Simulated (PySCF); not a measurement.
# C2H4Ge: energy and gradient calculation

The run: energy and gradient calculation of C2H4Ge (Ge(CCH)H3), SMILES [H][Ge]([H])([H])[C]#C. Method and program: B3LYP/6-31G*, RKS (PySCF 2.14.0).

The geometry comes from this level: GFN2-xTB. Figures and captions count atoms from 1; the log counts them from 0 in places.

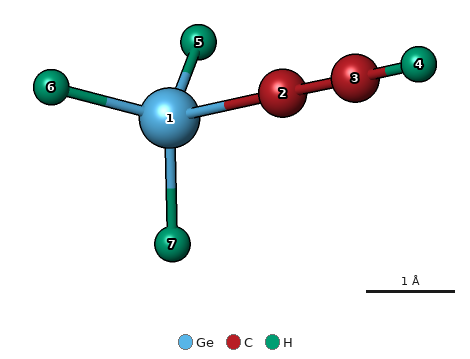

Fig. 1: The structure (ball-and-stick view, seen at a tilt; atoms are numbered from 1 in the order of the input). Sticks mark near contacts. Bond lengths as drawn: C–C 1.20 Å, C–Ge 1.89 Å, C–H 1.05 Å and Ge–H 1.49 Å.

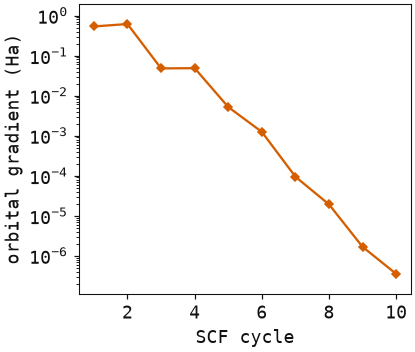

Fig. 2: Convergence of the self-consistent field: orbital gradient against the SCF cycle. The residual falls almost steadily, with no more than small rises.

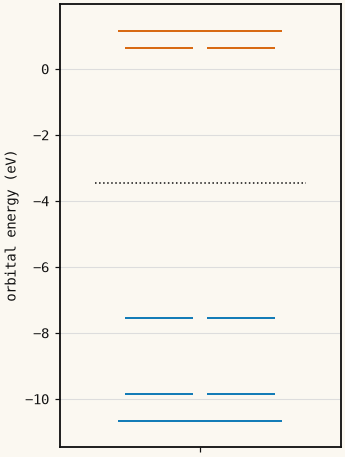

Fig. 3: Orbital energies near the frontier; the dotted line parts filled from empty levels, and levels within 0.02 eV of each other stand side by side. Highest filled −7.56 eV, lowest empty 0.63 eV, 8.19 eV apart.

The input and output of the run follow.

### The input (run.py)
```python
from pyscf import gto, dft

molecule = gto.Mole()
molecule.atom = [
    ('Ge', (0.003400, 0.010060, -1.097620)),
    ('C', (-0.003950, 0.001180, 0.792420)),
    ('C', (-0.008540, -0.017800, 1.995170)),
    ('H', (-0.007790, -0.026800, 3.048120)),
    ('H', (1.415910, 0.016470, -1.573760)),
    ('H', (-0.703620, 1.229710, -1.579890)),
    ('H', (-0.695410, -1.212820, -1.584440)),
]
molecule.max_memory = 1860
molecule.charge = 0
molecule.verbose = 4
molecule.basis = '6-31g*'
molecule.build()

mf = dft.RKS(molecule, xc='b3lyp')
mf.conv_tol = 1e-10
mf.grids.level = 5
mf.kernel()
if not mf.converged:
    mf = mf.newton().run(mf.mo_coeff, mf.mo_occ)

e_final = mf.e_tot
print('E = %.10f Eh' % e_final)
grad = mf.nuc_grad_method().kernel()
mf.analyze()
```

Launched with:
```bash
OMP_NUM_THREADS=1 python run.py
```

### What the program printed
```
PySCF version 2.14.0

[INPUT] num. atoms = 7
[INPUT] num. electrons = 48
[INPUT] charge = 0
[INPUT] spin (= nelec alpha-beta = 2S) = 0
[INPUT] symmetry False subgroup None
[INPUT] Mole.unit = angstrom
[INPUT] Symbol           X                Y                Z      unit          X                Y                Z       unit  Magmom
[INPUT]  1 Ge     0.003400000000   0.010060000000  -1.097620000000 AA    0.006425068824   0.019010644813  -2.074201188845 Bohr   0.0
[INPUT]  2 C     -0.003950000000   0.001180000000   0.792420000000 AA   -0.007464418192   0.002229876827   1.497456775628 Bohr   0.0
[INPUT]  3 C     -0.008540000000  -0.017800000000   1.995170000000 AA   -0.016138261104  -0.033637125017   3.770324871948 Bohr   0.0
[INPUT]  4 H     -0.007790000000  -0.026800000000   3.048120000000 AA   -0.014720966510  -0.050644660138   5.760111994809 Bohr   0.0
[INPUT]  5 H      1.415910000000   0.016470000000  -1.573760000000 AA    2.675682117033   0.031123789272  -2.973975385796 Bohr   0.0
[INPUT]  6 H     -0.703620000000   1.229710000000  -1.579890000000 AA   -1.329649095766   2.323815112639  -2.985559406939 Bohr   0.0
[INPUT]  7 H     -0.695410000000  -1.212820000000  -1.584440000000 AA   -1.314134444284  -2.291897638395  -2.994157660806 Bohr   0.0

nuclear repulsion = 151.946491196269
number of shells = 32
number of NR pGTOs = 165
number of NR cGTOs = 68
basis = 6-31g*
ecp = {}

******** <class 'pyscf.dft.rks.RKS'> ********
method = RKS
initial guess = minao
damping factor = 0
level_shift factor = 0
DIIS = <class 'pyscf.scf.diis.CDIIS'>
diis_start_cycle = 1
diis_space = 8
diis_damp = 0
SCF conv_tol = 1e-10
SCF conv_tol_grad = None
SCF max_cycles = 50
direct_scf = True
direct_scf_tol = 1e-13
XC library pyscf.dft.libxc version 7.0.0
    S. Lehtola, C. Steigemann, M. J.T. Oliveira, and M. A.L. Marques.,  SoftwareX 7, 1–5 (2018)
XC functionals = b3lyp
    P. J. Stephens, F. J. Devlin, C. F. Chabalowski, and M. J. Frisch.,  J. Phys. Chem. 98, 11623 (1994)
radial grids:
    Treutler-Ahlrichs [JCP 102, 346 (1995); DOI:10.1063/1.469408] (M4) radial grids

becke partition: Becke, JCP 88, 2547 (1988); DOI:10.1063/1.454033
pruning grids: <function nwchem_prune>
grids dens level: 5
symmetrized grids: False
atomic radii adjust function: <function treutler_atomic_radii_adjust>
small_rho_cutoff = 0
Set gradient conv threshold to 1e-05
Initial guess from minao.
tot grids = 224856
init E= -2154.88781595388
  HOMO = -0.334580750561204  LUMO = -0.0502260396656762  gap/eV = 7.73769
cycle= 1 E= -2155.2430318368  delta_E= -0.355  |g|= 0.535  |ddm|= 2.78
  HOMO = -0.203197155985119  LUMO = 0.0435708545744871  gap/eV = 6.71490
cycle= 2 E= -2155.22871810087  delta_E= 0.0143  |g|= 0.615  |ddm|= 1.06
  HOMO = -0.277506962115172  LUMO = 0.0227156266157004  gap/eV = 8.16947
cycle= 3 E= -2155.29150321433  delta_E= -0.0628  |g|= 0.0479  |ddm|= 0.631
  HOMO = -0.278428078148646  LUMO = 0.0229401275045145  gap/eV = 8.20065
cycle= 4 E= -2155.29144081061  delta_E= 6.24e-05  |g|= 0.0485  |ddm|= 0.0668
  HOMO = -0.277879883854997  LUMO = 0.0230823592448098  gap/eV = 8.18960
cycle= 5 E= -2155.29205505097  delta_E= -0.000614  |g|= 0.00519  |ddm|= 0.0392
  HOMO = -0.277410423089899  LUMO = 0.0233530550529752  gap/eV = 8.18419
cycle= 6 E= -2155.29206068789  delta_E= -5.64e-06  |g|= 0.00124  |ddm|= 0.00579
  HOMO = -0.277679036535074  LUMO = 0.0231964122475941  gap/eV = 8.18724
cycle= 7 E= -2155.29206112111  delta_E= -4.33e-07  |g|= 9.4e-05  |ddm|= 0.00152
  HOMO = -0.277657547731303  LUMO = 0.0232136500019182  gap/eV = 8.18712
cycle= 8 E= -2155.29206112403  delta_E= -2.92e-09  |g|= 1.91e-05  |ddm|= 0.000124
  HOMO = -0.277656515139565  LUMO = 0.023213731346446  gap/eV = 8.18710
cycle= 9 E= -2155.29206112415  delta_E= -1.14e-10  |g|= 1.66e-06  |ddm|= 2.66e-05
  HOMO = -0.277656314018913  LUMO = 0.0232139718352645  gap/eV = 8.18710
cycle= 10 E= -2155.29206112415  delta_E= -7.28e-12  |g|= 3.51e-07  |ddm|= 3.79e-06
  HOMO = -0.277656338745904  LUMO = 0.0232139265372588  gap/eV = 8.18710
Extra cycle  E= -2155.29206112415  delta_E= 2.73e-12  |g|= 6.02e-07  |ddm|= 1.17e-06
converged SCF energy = -2155.29206112415
E = -2155.2920611242 Eh

******** <class 'pyscf.grad.rks.Gradients'> for <class 'pyscf.dft.rks.RKS'> ********
unit = Eh/Bohr
grid_response = False
--------------- RKS gradients ---------------
         x                y                z
0 Ge    -0.0001186780     0.0001112738    -0.0136535968
1 C    -0.0000017064     0.0000247636     0.0152794267
2 C    -0.0001323409    -0.0002174213    -0.0091232145
3 H     0.0001288711     0.0002315377    -0.0117939153
4 H    -0.0181666102    -0.0000786346     0.0063060741
5 H     0.0092337681    -0.0159118899     0.0063950188
6 H     0.0090565397     0.0158403680     0.0065904877
----------------------------------------------
**** SCF Summaries ****
Total Energy =                       -2155.292061124150223
Nuclear Repulsion Energy =             151.946491196269022
One-electron Energy =                -3300.567774443590224
Two-electron Energy =                  993.329222123170666
Two-electron Coulomb Energy =         1084.703322472337732
DFT Exchange-Correlation Energy =      -91.374100349167037
HOMO-LUMO gap [eV] =                     8.187096930559960
**** MO energy ****
MO #1   energy= -398.734992867775  occ= 2
MO #2   energy= -49.8139979947298  occ= 2
MO #3   energy= -44.3374388983524  occ= 2
MO #4   energy= -44.3372275801016  occ= 2
MO #5   energy= -44.3372259287949  occ= 2
MO #6   energy= -10.1809362928511  occ= 2
MO #7   energy= -10.1724896314648  occ= 2
MO #8   energy= -6.24472491969599  occ= 2
MO #9   energy= -4.41559467611271  occ= 2
MO #10  energy= -4.41489762019488  occ= 2
MO #11  energy= -4.4148948170587   occ= 2
MO #12  energy= -1.22065216966368  occ= 2
MO #13  energy= -1.21981281836516  occ= 2
MO #14  energy= -1.21980677441747  occ= 2
MO #15  energy= -1.21659867067828  occ= 2
MO #16  energy= -1.21659140679236  occ= 2
MO #17  energy= -0.740905890753756 occ= 2
MO #18  energy= -0.596722442372027 occ= 2
MO #19  energy= -0.529600131750106 occ= 2
MO #20  energy= -0.391625700668927 occ= 2
MO #21  energy= -0.362027716508581 occ= 2
MO #22  energy= -0.36195657206481  occ= 2
MO #23  energy= -0.277699392028693 occ= 2
MO #24  energy= -0.277656338745904 occ= 2
MO #25  energy= 0.0232139265372588 occ= 0
MO #26  energy= 0.0232498585557944 occ= 0
MO #27  energy= 0.0425231462978464 occ= 0
MO #28  energy= 0.0730524224847424 occ= 0
MO #29  energy= 0.108673260563347  occ= 0
MO #30  energy= 0.108808191500431  occ= 0
MO #31  energy= 0.130541481464231  occ= 0
MO #32  energy= 0.170059806874284  occ= 0
MO #33  energy= 0.189411963708395  occ= 0
MO #34  energy= 0.189464373992958  occ= 0
MO #35  energy= 0.223118240186897  occ= 0
MO #36  energy= 0.464332872656464  occ= 0
MO #37  energy= 0.464454347182461  occ= 0
MO #38  energy= 0.470591334838548  occ= 0
MO #39  energy= 0.562765826229532  occ= 0
MO #40  energy= 0.562841722033862  occ= 0
MO #41  energy= 0.611090999198798  occ= 0
MO #42  energy= 0.6112579641821    occ= 0
MO #43  energy= 0.645628712379882  occ= 0
MO #44  energy= 0.756911143017597  occ= 0
MO #45  energy= 0.757399232230366  occ= 0
MO #46  energy= 0.772723636473398  occ= 0
MO #47  energy= 0.901120764512538  occ= 0
MO #48  energy= 1.0196935664509    occ= 0
MO #49  energy= 1.04128799265201   occ= 0
MO #50  energy= 1.13697951163332   occ= 0
MO #51  energy= 1.13745724663915   occ= 0
MO #52  energy= 1.24018135849109   occ= 0
MO #53  energy= 1.52826375039477   occ= 0
MO #54  energy= 1.55414680965233   occ= 0
MO #55  energy= 1.55432125889376   occ= 0
MO #56  energy= 1.57743429098803   occ= 0
MO #57  energy= 1.57880809738344   occ= 0
MO #58  energy= 1.94984497128189   occ= 0
MO #59  energy= 1.94986992470156   occ= 0
MO #60  energy= 2.45481736357318   occ= 0
MO #61  energy= 2.51557183439046   occ= 0
MO #62  energy= 2.51592660497094   occ= 0
MO #63  energy= 3.13438556613776   occ= 0
MO #64  energy= 3.32177622607816   occ= 0
MO #65  energy= 3.322212288002     occ= 0
MO #66  energy= 3.43027720584571   occ= 0
MO #67  energy= 3.43067156059871   occ= 0
MO #68  energy= 3.46523231434322   occ= 0
 ** Mulliken pop on meta-lowdin orthogonal AOs  **
 ** Mulliken pop  **
pop of  0 Ge 1s           2.00000
pop of  0 Ge 2s           1.99998
pop of  0 Ge 3s           1.99977
pop of  0 Ge 4s           1.11699
pop of  0 Ge 5s           0.00652
pop of  0 Ge 2px          2.00000
pop of  0 Ge 2py          2.00000
pop of  0 Ge 2pz          2.00000
pop of  0 Ge 3px          1.99995
pop of  0 Ge 3py          1.99995
pop of  0 Ge 3pz          1.99994
pop of  0 Ge 4px          0.87818
pop of  0 Ge 4py          0.87821
pop of  0 Ge 4pz          0.70766
pop of  0 Ge 5px          0.01267
pop of  0 Ge 5py          0.01268
pop of  0 Ge 5pz          0.01023
pop of  0 Ge 3dxy         1.99886
pop of  0 Ge 3dyz         1.99904
pop of  0 Ge 3dz^2        1.99866
pop of  0 Ge 3dxz         1.99904
pop of  0 Ge 3dx2-y2      1.99885
pop of  0 Ge 4dxy         0.00404
pop of  0 Ge 4dyz         0.00302
pop of  0 Ge 4dz^2        0.00471
pop of  0 Ge 4dxz         0.00298
pop of  0 Ge 4dx2-y2      0.00408
pop of  0 Ge 5dxy         0.00124
pop of  0 Ge 5dyz         0.00085
pop of  0 Ge 5dz^2        0.00103
pop of  0 Ge 5dxz         0.00084
pop of  0 Ge 5dx2-y2      0.00125
pop of  1 C 1s            1.99988
pop of  1 C 2s            1.05347
pop of  1 C 3s            0.00613
pop of  1 C 2px           0.99114
pop of  1 C 2py           0.99117
pop of  1 C 2pz           1.17657
pop of  1 C 3px           0.00099
pop of  1 C 3py           0.00099
pop of  1 C 3pz           0.00981
pop of  1 C 3dxy          0.00001
pop of  1 C 3dyz          0.00066
pop of  1 C 3dz^2         0.00297
pop of  1 C 3dxz          0.00066
pop of  1 C 3dx2-y2       0.00001
pop of  2 C 1s            1.99989
pop of  2 C 2s            0.99537
pop of  2 C 3s            0.00686
pop of  2 C 2px           0.98810
pop of  2 C 2py           0.98811
pop of  2 C 2pz           1.15690
pop of  2 C 3px           0.00010
pop of  2 C 3py           0.00011
pop of  2 C 3pz           0.01131
pop of  2 C 3dxy          0.00000
pop of  2 C 3dyz          0.00061
pop of  2 C 3dz^2         0.00366
pop of  2 C 3dxz          0.00061
pop of  2 C 3dx2-y2       0.00000
pop of  3 H 1s            0.82611
pop of  3 H 2s            0.01184
pop of  4 H 1s            1.04059
pop of  4 H 2s            0.00433
pop of  5 H 1s            1.04062
pop of  5 H 2s            0.00435
pop of  6 H 1s            1.04052
pop of  6 H 2s            0.00434
 ** Mulliken atomic charges  **
charge of    0Ge =      0.35879
charge of    1C =     -0.23445
charge of    2C =     -0.15164
charge of    3H =      0.16205
charge of    4H =     -0.04492
charge of    5H =     -0.04497
charge of    6H =     -0.04486
Dipole moment(X, Y, Z, Debye):  0.00398, -0.00210, -0.02932
```

### Summary

- outcome: converged
- total energy: −2155.292061 hartree
- basis functions: 68
- largest force: 1.002 eV/Å
- HOMO: −7.56 eV
- LUMO: 0.63 eV
- dipole moment: 0.03 D
- hardware: 1 thread of Arm Neoverse V1, 24 GiB of memory available, shared host
- wall time: 20 s
- peak memory: 0.67 GiB
